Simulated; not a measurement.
# Strain and the band edges of CeO2

What does a small strain do to the gap and valleys of CeO2? The cell was relaxed beforehand at this level; its volume lies 0.5 % under that of the starting entry.

Calculated with an electronic-structure code; DFT PBEsol, scalar-relativistic, plane waves, PAW; PAW set soft_1.

**Measured values to reproduce.**

For CeO2, cubic fluorite (NIST standard powder, 100 micrometre thin sample, 25 keV beam), “New synchrotron powder diffraction facility for long-duration experiments” (2017, pmc:5294393) gives, by synchrotron X-ray powder diffraction, refinement: lattice constant a (cubic a, average of weekly measurements over 17 weeks) 5.41168 ± 2e-05 Å [Average of repeated refinements on a certified reference powder (certified a = 5.41165 …].

For CeO2, fluorite (bulk CeO2, literature), “Strengths of covalent bonds in LnO2 determined from O K-edge XANES spectra using a Hubbard model” (2023, pmc:10646950) quotes earlier work: band gap (O 2p to Ce 4f charge-transfer optical gap, earlier measurement) 3.23 ± 0.05 eV [Literature optical onset of the O 2p to Ce 4f charge-transfer band].

### 1. The structure

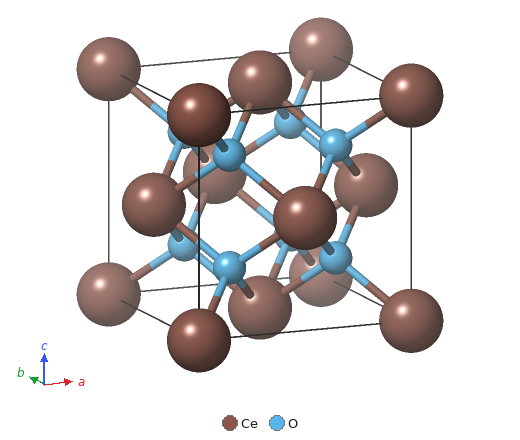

Start, viewed slightly off an axis; cerium brown, oxygen blue. This picture shows the conventional cell, with its axes. Some periodic images of atoms are drawn too.

Coordinates:

```cif
data_structure
_symmetry_space_group_name_H-M 'P 1'
_symmetry_Int_Tables_number 1
_cell_length_a 3.8173
_cell_length_b 3.8173
_cell_length_c 3.8173
_cell_angle_alpha 60.000
_cell_angle_beta 60.000
_cell_angle_gamma 60.000
_cell_volume 39.33
loop_
_atom_site_label
_atom_site_type_symbol
_atom_site_fract_x
_atom_site_fract_y
_atom_site_fract_z
_atom_site_occupancy
Ce1 Ce 0.00000 0.00000 0.00000 1
O2 O 0.25000 0.25000 0.25000 1
O3 O 0.75000 0.75000 0.75000 1
```

### 2. Tighter thresholds

The runs that follow take small differences, which need a base closer to rest than an ordinary relaxation gives.

Contents of input.yaml:

```yaml
crystal:
  lattice:
    - [0.0, 2.6992711128, 2.6992711128]
    - [2.6992711128, 0.0, 2.6992711128]
    - [2.6992711128, 2.6992711128, 0.0]
  atoms:
    - { symbol: Ce, position: [0.0, 0.0, 0.0] }
    - { symbol: O, position: [0.25, 0.25, 0.25] }
    - { symbol: O, position: [0.75, 0.75, 0.75] }
kpoints:
  mp_grid: { grid: [8, 8, 8] }
hamiltonian:
  xc: pbesol
  pseudopotentials: { kind: paw, paw: { folder: soft_1 }, xc_functional: pbe }
scf:
  occupations: { method: fixed }
output:
  forces: true
  stress: true
  eigenvalues: true
basis:
  ecutwfc: 600.0
relax:
  adjacent_minimum: "off"
  f_tol: 0.001
  max_steps: 60
  cell: { stress_tol: 0.01 }
```

Launch:

```console
$ dft run input.yaml --threads 8 --pin off --max-ram 16384MiB --backend cpu --events-out ev --progress --plain --runs-dir out
```

Numbers of over 12 decimals in the logs are rounded to 6 here.

Output:

```text
Engine: dft, aarch64-unknown-linux-gnu
Pseudopotentials: kind: paw
Pseudopotential: Ce, paw, valence charge 12, recommended cutoff 420 eV (normal), soft_1/Ce.paw
Pseudopotential: O, paw, valence charge 6, recommended cutoff 420 eV (normal), soft_1/O.paw
Functional definition: PBEsol
  exchange = pbesol_x
  correlation = pbesol_c
Crystal: 3 atoms, lattice volume = 39.334 Å³
[...]
F+E_penalty+E_count = -7612.12688042 eV   max|allowed force component| = 1.156e-17 eV/Å   (the final SCF, on the basis selected at the relaxed cell)
  cell:  # Å, volume = 39.3341 Å³
    - [0.0, 2.6992711128, 2.6992711128]
    - [2.6992711128, 0.0, 2.6992711128]
    - [2.6992711128, 2.6992711128, 0.0]
  atoms:
    - { symbol: Ce, position: [0.0, 0.0, 0.0] }
    - { symbol: O, position: [0.25, 0.25, 0.25] }
    - { symbol: O, position: [0.75, 0.75, 0.75] }
[key lines of the parts left out:]
SCF converged after 5 iterations
Free energy (F): -7612.126880 eV
Fermi energy:    10.783033 eV
P = ⅓ Tr σ = -0.0062 GPa (-0.062 kbar)
```

Elapsed: 1 s, on 8 threads of Arm Neoverse V2, shared host; peak memory 0.4 GiB.

Little changed from the start: no atom moved by 0.005 Å and no cell edge by 0.1 %.

This step gave:

| Quantity | Value |
| --- | --- |
| free energy | -7612.1269 eV |
| pressure | -0.006226 GPa |
| energy per atom | -2537.3756 eV |
| volume per atom | 13.11 Å³/atom |
| VBM k | 0, 0.25, -0.25 |
| CBM k | 0, 0, -0.5 |
| gap on the ground-state mesh | 1.968 eV |
| direct gap on the ground-state mesh | 2.080 eV |

### 3. Curvature at the band edges

Central differences along 13 directions give the curvature at each extremum. Two step lengths are used, which the caption names.

input.yaml, the sections that differ from step 2:

```yaml
scf:
  occupations: { method: gaussian, width: 0.01 }
  n_extra_bands: 9
output:
  eigenvalues: true
  eigenstates:
    kpoints:
      - [0.0, 0.0, -0.5]
      - [0.0, 0.003436819, -0.496563181]
      - [0.003436819, 0.0, -0.496563181]
      - [0.003436819, 0.003436819, -0.5]
      - [0.002430198, 0.002430198, -0.495139604]
      - [-0.002430198, 0.002430198, -0.5]
      - [0.002430198, 0.004860396, -0.497569802]
      - [-0.002430198, 0.0, -0.497569802]
      [... 151 more points cut here ...]
checkpoint:
  read: start.run
  write: ck
  compress: false
  write_wavefunctions: false
  write_every: 100000
# crystal, kpoints, hamiltonian, basis: as in step 2
# relax: removed
```

Output:

```text
Warning: checkpoint.read: basis.xc_grid differs: saved 2, current 1 (points along each axis for each point of the dense box; where the key is left out runs that use forces, runs that use the stress, dielectric runs by a finite field, finite-displacement phonons, runs of phonons.displacement_patterns under a GGA or a meta-GGA, phonons by method: dfpt, dielectric runs by the response, runs on support functions, runs on [...]
[...]
--- Band table (eV; the first three rows and the last of 29) ---
  k-point 0: bands = [... 8 lower, 6.8084, 10.1371, 10.1371, 10.1371, 13.0814, 13.0814, 13.0814, 13.3600, ... 5 higher]
  k-point 1: bands = [... 8 lower, 7.2164, 9.9915, 10.0789, 10.0789, 13.0654, 13.0654, 13.0829, 13.3796, ... 5 higher]
  k-point 2: bands = [... 8 lower, 8.1714, 9.7365, 9.9737, 9.9737, 13.0146, 13.0146, 13.0864, 13.2787, ... 5 higher]
  k-point 28: bands = [... 8 lower, 9.6999, 9.6999, 10.0171, 10.0792, 12.8266, 12.9539, 12.9539, 13.2011, ... 5 higher]
[key lines of the parts left out:]
SCF converged after 2 iterations
Free energy (F): -7612.126895 eV
Fermi energy:    11.767307 eV
```

Run time: 1.2 s. Hardware: 8 threads; peak memory 0.39 GiB; 7.5 s of CPU time.

Numbers from this step:

| Item | Value |
| --- | --- |
| gap | 1.957 eV |
| least direct gap at the extrema | 2.052 eV |

Principal masses from central differences at 0.008 and 0.03 1/Å; none where several bands meet, where no mass tensor could be fitted or where the gap at the point is too small for a parabola. Band extrema:

```tsv
band	point	k1	k2	k3	valleys in the zone	degeneracy	E - E_VBM (eV)	direct gap there (eV)	m1 (m_e)	m2 (m_e)	m3 (m_e)	DOS mass of one valley (m_e)	conductivity mass (m_e)	non-parabolicity (1/eV)
conduction	L	0	0	-0.5	4	1	1.957	2.786	1.3	10.6	10.6	5.28	3.13	-
conduction	X	0	-0.5	-0.5	3	1	1.986	2.649	2.45	2.45	8.99	3.78	3.23	-
valence	Γ-K 0.72	0	0.2692	-0.2692	12	1	0	2.052	1.07	1.27	1.96	1.39	1.35	-
```

The refined gap is 1.957 eV, 11 meV under the value on the ground-state mesh, which misses an extremum. Spin–orbit coupling is left out, and with these heavy atoms it can move the edges and change the masses.

### 4. Strained cell: uniform, +0.5 %

Uniform scaling of the cell gives the volume potentials and the stiffness against it.

The cell differs from the one that the last finished run ended in (a 3.817 → 3.836 Å, b 3.817 → 3.836 Å, c 3.817 → 3.836 Å).

Contents of input.yaml:

```yaml
crystal:
  lattice:
    - [0.0, 2.7127674684, 2.7127674684]
    - [2.7127674684, 0.0, 2.7127674684]
    - [2.7127674684, 2.7127674684, 0.0]
  atoms:
    - { symbol: Ce, position: [0.0, 0.0, 0.0] }
    - { symbol: O, position: [0.25, 0.25, 0.25] }
    - { symbol: O, position: [0.75, 0.75, 0.75] }
kpoints:
  mp_grid: { grid: [6, 6, 6] }
hamiltonian:
  xc: pbesol
  pseudopotentials: { kind: paw, paw: { folder: soft_1 }, xc_functional: pbe }
scf:
  occupations: { method: gaussian, width: 0.01 }
  n_extra_bands: 6
output:
  forces: true
  stress: true
  eigenvalues: true
  eigenstates:
    kpoints:
      - [0.0, 0.5, 0.0]
      - [0.5, 0.0, 0.0]
      - [0.0, 0.0, 0.5]
      - [0.5, 0.5, 0.5]
      - [0.0, 0.5, 0.5]
      - [0.5, 0.0, 0.5]
      - [0.5, 0.5, 0.0]
      - [0.0, -0.26915498, 0.26915498]
      - [-0.26915498, 0.0, 0.26915498]
      - [-0.26915498, 0.26915498, 0.0]
      - [-0.26915498, 0.46169004, -0.26915498]
      - [-0.26915498, -0.26915498, 0.46169004]
      - [0.46169004, -0.26915498, -0.26915498]
  write_potential: true
  volumetric_format: npy
basis:
  ecutwfc: 600.0
```

Output:

```text
[...]
Crystal: 3 atoms, lattice volume = 39.927 Å³
Basis set: ecut = 600 eV, 1363 PW (Γ), exchange–correlation on 64×64×64 points (8 copies of the dense FFT grid, shifted against one another)
Bands: 18, of which v1, the nominal top of the filled ones, is band 12 counted from 1 (11 counted from 0)
Symmetry: 48 space group operations
[...]
k-points: 16 of 216
[...]
k-point 0: bands = [... 8 lower, 6.6576, 9.9220, 9.9220, 9.9220, 12.7834, 12.7834, 12.7834, 13.0501, ... 2 higher]
  k-point 1: bands = [... 8 lower, 7.3290, 9.6876, 9.8274, 9.8274, 12.7556, 12.7556, 12.7858, 13.0813, ... 2 higher]
  k-point 2: bands = [... 8 lower, 8.6045, 9.4167, 9.7221, 9.7221, 12.6826, 12.6826, 12.7403, 12.7905, ... 2 higher]
  k-point 15: bands = [... 8 lower, 9.3931, 9.5845, 9.7854, 9.8885, 12.5587, 12.6388, 12.6407, 12.8003, ... 2 higher]
[key lines of the parts left out:]
SCF converged after 7 iterations
Free energy (F): -7612.121647 eV
Fermi energy:    11.447081 eV
P = ⅓ Tr σ = -2.7800 GPa (-27.800 kbar)
```

The job ended after 0.62 s (8 threads; peak memory 0.37 GiB).

From the run's Fermi level; bands 1 to 12 are filled. Levels at the listed points:

```tsv
k1	k2	k3	band 10 (eV)	band 11 (eV)	band 12 (eV)	band 13 (eV)	band 14 (eV)	band 15 (eV)
0	0.5	0	-2.14	-1.711	-1.711	1.02	1.203	1.203
0.5	0	0	-2.14	-1.711	-1.711	1.02	1.203	1.203
0	0	0.5	-2.14	-1.711	-1.711	1.02	1.203	1.203
0.5	0.5	0.5	-2.14	-1.711	-1.711	1.02	1.203	1.203
0	0.5	0.5	-1.703	-1.703	-1.528	1.048	1.164	1.164
0.5	0	0.5	-1.703	-1.703	-1.528	1.048	1.164	1.164
0.5	0.5	0	-1.703	-1.703	-1.528	1.048	1.164	1.164
0	-0.2692	0.2692	-2.246	-2.217	-0.8952	1.111	1.255	1.351
-0.2692	0	0.2692	-2.246	-2.217	-0.8952	1.111	1.255	1.351
-0.2692	0.2692	0	-2.246	-2.217	-0.8952	1.111	1.255	1.351
-0.2692	0.4617	-0.2692	-2.246	-2.217	-0.8952	1.111	1.255	1.351
-0.2692	-0.2692	0.4617	-2.246	-2.217	-0.8952	1.111	1.255	1.351
0.4617	-0.2692	-0.2692	-2.246	-2.217	-0.8952	1.111	1.255	1.351
```

The pressure is -2.78 GPa.

The run ends at a pressure of -2.78 GPa.

### 5. Strained cell: uniform, -0.5 %

The opposite sign, so that central differences cancel the even orders.

The cell differs from the one that the last finished run ended in (a 3.836 → 3.798 Å, b 3.836 → 3.798 Å, c 3.836 → 3.798 Å).

input.yaml: that of step 4 with these lines changed.

```diff
@@ -2,5 +2,5 @@
   lattice:
-    - [0.0, 2.7127674684, 2.7127674684]
-    - [2.7127674684, 0.0, 2.7127674684]
-    - [2.7127674684, 2.7127674684, 0.0]
+    - [0.0, 2.6857747572, 2.6857747572]
+    - [2.6857747572, 0.0, 2.6857747572]
+    - [2.6857747572, 2.6857747572, 0.0]
   atoms:
```

Output:

```text
[...]
Crystal: 3 atoms, lattice volume = 38.747 Å³
Basis set: ecut = 600 eV, 1291 PW (Γ), exchange–correlation on 64×64×64 points (8 copies of the dense FFT grid, shifted against one another)
Bands: 18, of which v1, the nominal top of the filled ones, is band 12 counted from 1 (11 counted from 0)
Symmetry: 48 space group operations
[...]
k-points: 16 of 216
[...]
k-point 0: bands = [... 8 lower, 6.9618, 10.3561, 10.3561, 10.3561, 13.3858, 13.3858, 13.3858, 13.6767, ... 2 higher]
  k-point 1: bands = [... 8 lower, 7.6758, 10.1222, 10.2610, 10.2610, 13.3545, 13.3545, 13.3884, 13.7072, ... 2 higher]
  k-point 2: bands = [... 8 lower, 9.0232, 9.8678, 10.1694, 10.1694, 13.2766, 13.2766, 13.3373, 13.3936, ... 2 higher]
  k-point 15: bands = [... 8 lower, 9.8720, 10.0234, 10.2055, 10.3134, 13.1409, 13.2305, 13.2321, 13.4056, ... 2 higher]
[key lines of the parts left out:]
SCF converged after 7 iterations
Free energy (F): -7612.121513 eV
Fermi energy:    11.975941 eV
P = ⅓ Tr σ = 2.9744 GPa (29.744 kbar)
```

The job ended after 0.58 s (8 threads; peak memory 0.36 GiB).

From the run's Fermi level; bands 1 to 12 are filled. Levels at the listed points:

```tsv
k1	k2	k3	band 10 (eV)	band 11 (eV)	band 12 (eV)	band 13 (eV)	band 14 (eV)	band 15 (eV)
0	0.5	0	-2.219	-1.776	-1.776	1.066	1.268	1.268
0.5	0	0	-2.219	-1.776	-1.776	1.066	1.268	1.268
0	0	0.5	-2.219	-1.776	-1.776	1.066	1.268	1.268
0.5	0.5	0.5	-2.219	-1.776	-1.776	1.066	1.268	1.268
0	0.5	0.5	-1.815	-1.815	-1.628	1.097	1.226	1.226
0.5	0	0.5	-1.815	-1.815	-1.628	1.097	1.226	1.226
0.5	0.5	0	-1.815	-1.815	-1.628	1.097	1.226	1.226
0	-0.2692	0.2692	-2.336	-2.334	-0.9333	1.164	1.323	1.422
-0.2692	0	0.2692	-2.336	-2.334	-0.9333	1.164	1.323	1.422
-0.2692	0.2692	0	-2.336	-2.334	-0.9333	1.164	1.323	1.422
-0.2692	0.4617	-0.2692	-2.336	-2.334	-0.9333	1.164	1.323	1.422
-0.2692	-0.2692	0.4617	-2.336	-2.334	-0.9333	1.164	1.323	1.422
0.4617	-0.2692	-0.2692	-2.336	-2.334	-0.9333	1.164	1.323	1.422
```

The pressure is 2.97 GPa.

The run ends at a pressure of 2.97 GPa.

### 6. Strained cell: along z, +0.5 %

A stretch along z lowers the symmetry: it can split degenerate edges and shift valleys on the z axis against those on x and y.

The cell differs from the one that the last finished run ended in (a 3.798 → 3.827 Å, b 3.798 → 3.827 Å, c 3.798 → 3.817 Å).

input.yaml: that of step 5 with these lines changed.

```diff
@@ -2,5 +2,5 @@
   lattice:
-    - [0.0, 2.6857747572, 2.6857747572]
-    - [2.6857747572, 0.0, 2.6857747572]
-    - [2.6857747572, 2.6857747572, 0.0]
+    - [0.0, 2.6992711128, 2.7127674684]
+    - [2.6992711128, 0.0, 2.7127674684]
+    - [2.6992711128, 2.6992711128, 0.0]
   atoms:
```

Output:

```text
[...]
Crystal: 3 atoms, lattice volume = 39.531 Å³
Basis set: ecut = 600 eV, 1363 PW (Γ), exchange–correlation on 64×64×64 points (8 copies of the dense FFT grid, shifted against one another)
Bands: 18, of which v1, the nominal top of the filled ones, is band 12 counted from 1 (11 counted from 0)
Symmetry: 16 space group operations
[...]
k-points: 30 of 216
[...]
k-point 0: bands = [... 8 lower, 6.7634, 10.0417, 10.0772, 10.0772, 12.9808, 12.9819, 12.9819, 13.2561, ... 2 higher]
  k-point 1: bands = [... 8 lower, 7.4434, 9.8297, 9.9632, 9.9791, 12.9525, 12.9529, 12.9840, 13.2871, ... 2 higher]
  k-point 2: bands = [... 8 lower, 8.7422, 9.5651, 9.8681, 9.8709, 12.8767, 12.8794, 12.9368, 12.9889, ... 2 higher]
  k-point 29: bands = [... 8 lower, 9.4858, 9.8940, 9.8940, 10.0318, 12.6883, 12.8044, 12.8044, 12.9791, ... 2 higher]
[key lines of the parts left out:]
SCF converged after 7 iterations
Free energy (F): -7612.125780 eV
Fermi energy:    11.627895 eV
P = ⅓ Tr σ = -0.9514 GPa (-9.514 kbar)
```

It took 0.73 s on 8 threads; peak memory 0.39 GiB.

From the run's Fermi level; bands 1 to 12 are filled. Levels at the listed points:

```tsv
k1	k2	k3	band 10 (eV)	band 11 (eV)	band 12 (eV)	band 13 (eV)	band 14 (eV)	band 15 (eV)
0	0.5	0	-2.173	-1.747	-1.731	1.028	1.216	1.22
0.5	0	0	-2.173	-1.747	-1.731	1.028	1.216	1.22
0	0	0.5	-2.173	-1.747	-1.731	1.028	1.216	1.22
0.5	0.5	0.5	-2.173	-1.747	-1.731	1.028	1.216	1.22
0	0.5	0.5	-1.788	-1.718	-1.553	1.056	1.177	1.179
0.5	0	0.5	-1.788	-1.718	-1.553	1.056	1.177	1.179
0.5	0.5	0	-1.734	-1.734	-1.596	1.06	1.177	1.177
0	-0.2692	0.2692	-2.281	-2.252	-0.9114	1.122	1.27	1.367
-0.2692	0	0.2692	-2.281	-2.252	-0.9114	1.122	1.27	1.367
-0.2692	0.2692	0	-2.284	-2.283	-0.9205	1.121	1.272	1.368
-0.2692	0.4617	-0.2692	-2.281	-2.252	-0.9114	1.122	1.27	1.367
-0.2692	-0.2692	0.4617	-2.284	-2.283	-0.9205	1.121	1.272	1.368
0.4617	-0.2692	-0.2692	-2.281	-2.252	-0.9114	1.122	1.27	1.367
```

At this level the gap is 2.06 eV on the k-mesh of the self-consistent run, which can miss the band edges.

### 7. Strained cell: along z, -0.5 %

The opposite sign, so that central differences cancel the even orders.

The cell differs from the one that the last finished run ended in (a 3.827 → 3.808 Å, b 3.827 → 3.808 Å, γ 59.8 → 60.2°).

input.yaml: that of step 6 with these lines changed.

```diff
@@ -2,4 +2,4 @@
   lattice:
-    - [0.0, 2.6992711128, 2.7127674684]
-    - [2.6992711128, 0.0, 2.7127674684]
+    - [0.0, 2.6992711128, 2.6857747572]
+    - [2.6992711128, 0.0, 2.6857747572]
     - [2.6992711128, 2.6992711128, 0.0]
```

Output:

```text
[...]
Crystal: 3 atoms, lattice volume = 39.137 Å³
Basis set: ecut = 600 eV, 1323 PW (Γ), exchange–correlation on 64×64×64 points (8 copies of the dense FFT grid, shifted against one another)
Bands: 18, of which v1, the nominal top of the filled ones, is band 12 counted from 1 (11 counted from 0)
Symmetry: 16 space group operations
[...]
k-points: 30 of 216
[...]
k-point 0: bands = [... 8 lower, 6.8623, 10.1979, 10.1979, 10.2343, 13.1820, 13.1820, 13.1832, 13.4650, ... 2 higher]
  k-point 1: bands = [... 8 lower, 7.5590, 9.9746, 10.1062, 10.1250, 13.1521, 13.1525, 13.1849, 13.4957, ... 2 higher]
  k-point 2: bands = [... 8 lower, 8.8817, 9.7154, 10.0172, 10.0201, 13.0747, 13.0774, 13.1358, 13.1899, ... 2 higher]
  k-point 29: bands = [... 8 lower, 9.6777, 10.0077, 10.0077, 10.2332, 12.8747, 13.0035, 13.0035, 13.1838, ... 2 higher]
[key lines of the parts left out:]
SCF converged after 7 iterations
Free energy (F): -7612.125780 eV
Fermi energy:    11.803068 eV
P = ⅓ Tr σ = 0.9656 GPa (9.656 kbar)
```

Wall time 0.73 s (8 threads); peak memory 0.39 GiB; 3.8 s of CPU time.

From the run's Fermi level; bands 1 to 12 are filled. Levels at the listed points:

```tsv
k1	k2	k3	band 10 (eV)	band 11 (eV)	band 12 (eV)	band 13 (eV)	band 14 (eV)	band 15 (eV)
0	0.5	0	-2.198	-1.768	-1.751	1.045	1.238	1.242
0.5	0	0	-2.198	-1.768	-1.751	1.045	1.238	1.242
0	0	0.5	-2.198	-1.768	-1.751	1.045	1.238	1.242
0.5	0.5	0.5	-2.198	-1.768	-1.751	1.045	1.238	1.242
0	0.5	0.5	-1.812	-1.74	-1.614	1.076	1.198	1.2
0.5	0	0.5	-1.812	-1.74	-1.614	1.076	1.198	1.2
0.5	0.5	0	-1.795	-1.795	-1.57	1.072	1.2	1.2
0	-0.2692	0.2692	-2.312	-2.31	-0.9292	1.14	1.295	1.392
-0.2692	0	0.2692	-2.312	-2.31	-0.9292	1.14	1.295	1.392
-0.2692	0.2692	0	-2.308	-2.279	-0.9198	1.141	1.293	1.391
-0.2692	0.4617	-0.2692	-2.312	-2.31	-0.9292	1.14	1.295	1.392
-0.2692	-0.2692	0.4617	-2.308	-2.279	-0.9198	1.141	1.293	1.391
0.4617	-0.2692	-0.2692	-2.312	-2.31	-0.9292	1.14	1.295	1.392
```

The run ends at a pressure of 0.97 GPa.

### 8. Strained cell: shear along [111], +0.5 %

A shear along [111] gives the trigonal potential and C44. The ions follow it, since the sublattices can shift against each other.

The cell differs from the one that the last finished run ended in (a 3.808 → 3.837 Å, b 3.808 → 3.837 Å, c 3.817 → 3.837 Å, α 59.9 → 59.3°, β 59.9 → 59.3°, γ 60.2 → 59.3°).

input.yaml: that of step 7 with these lines changed.

```diff
@@ -2,5 +2,5 @@
   lattice:
-    - [0.0, 2.6992711128, 2.6857747572]
-    - [2.6992711128, 0.0, 2.6857747572]
-    - [2.6992711128, 2.6992711128, 0.0]
+    - [0.0269927111, 2.7127674684, 2.7127674684]
+    - [2.7127674684, 0.0269927111, 2.7127674684]
+    - [2.7127674684, 2.7127674684, 0.0269927111]
   atoms:
@@ -40 +40,5 @@
   ecutwfc: 600.0
+relax:
+  adjacent_minimum: "off"
+  f_tol: 0.002
+  max_steps: 30
```

Output:

```text
[...]
k-point 31: bands = [... 8 lower, 9.4099, 9.5421, 9.9445, 9.9445, 12.7468, 12.9416, 12.9416, 13.1052, ... 2 higher]
--- Relaxed structure (3 steps of the walk, 3 accepted, 0 SCFs on fresh bases) ---
  F+E_penalty+E_count = -7612.12471671 eV   max|allowed force component| = 1.554e-6 eV/Å
  atoms:
    - { symbol: Ce, position: [0, 0, 0] }
    - { symbol: O, position: [0.249747, 0.249747, 0.249747] }
    - { symbol: O, position: [0.750253, 0.750253, 0.750253] }
[key lines of the parts left out:]
SCF converged after 5 iterations
Free energy (F): -7612.124717 eV
Fermi energy:    11.710259 eV
P = ⅓ Tr σ = 0.0481 GPa (0.481 kbar)
```

Run time: 1.4 s. Hardware: 8 threads; peak memory 0.41 GiB.

From the run's Fermi level; bands 1 to 12 are filled. Levels at the listed points:

```tsv
k1	k2	k3	band 10 (eV)	band 11 (eV)	band 12 (eV)	band 13 (eV)	band 14 (eV)	band 15 (eV)
0	0.5	0	-2.186	-1.775	-1.696	1.046	1.237	1.239
0.5	0	0	-2.186	-1.775	-1.696	1.046	1.237	1.239
0	0	0.5	-2.186	-1.775	-1.696	1.046	1.237	1.239
0.5	0.5	0.5	-2.168	-1.766	-1.766	1.036	1.231	1.231
0	0.5	0.5	-1.806	-1.715	-1.576	1.073	1.193	1.198
0.5	0	0.5	-1.806	-1.715	-1.576	1.073	1.193	1.198
0.5	0.5	0	-1.806	-1.715	-1.576	1.073	1.193	1.198
0	-0.2692	0.2692	-2.312	-2.258	-0.9142	1.142	1.288	1.391
-0.2692	0	0.2692	-2.312	-2.258	-0.9142	1.142	1.288	1.391
-0.2692	0.2692	0	-2.312	-2.258	-0.9142	1.142	1.288	1.391
-0.2692	0.4617	-0.2692	-2.293	-2.268	-0.9174	1.135	1.29	1.382
-0.2692	-0.2692	0.4617	-2.293	-2.268	-0.9174	1.135	1.29	1.382
0.4617	-0.2692	-0.2692	-2.293	-2.268	-0.9174	1.135	1.29	1.382
```

[end of part 1 of 2]

[Launcher and loader lines and one remark on files are left out of these logs.]

[Logs are printed without paths, hosts, clocks, repeated set-up lines and the standing remarks that a program may print on its own settings, such as how far it seeks lower states.]

[Hosts, paths, dates, database ids (printed as entryN), source tags and the programs' standing remarks are cut or masked in the printed files.]
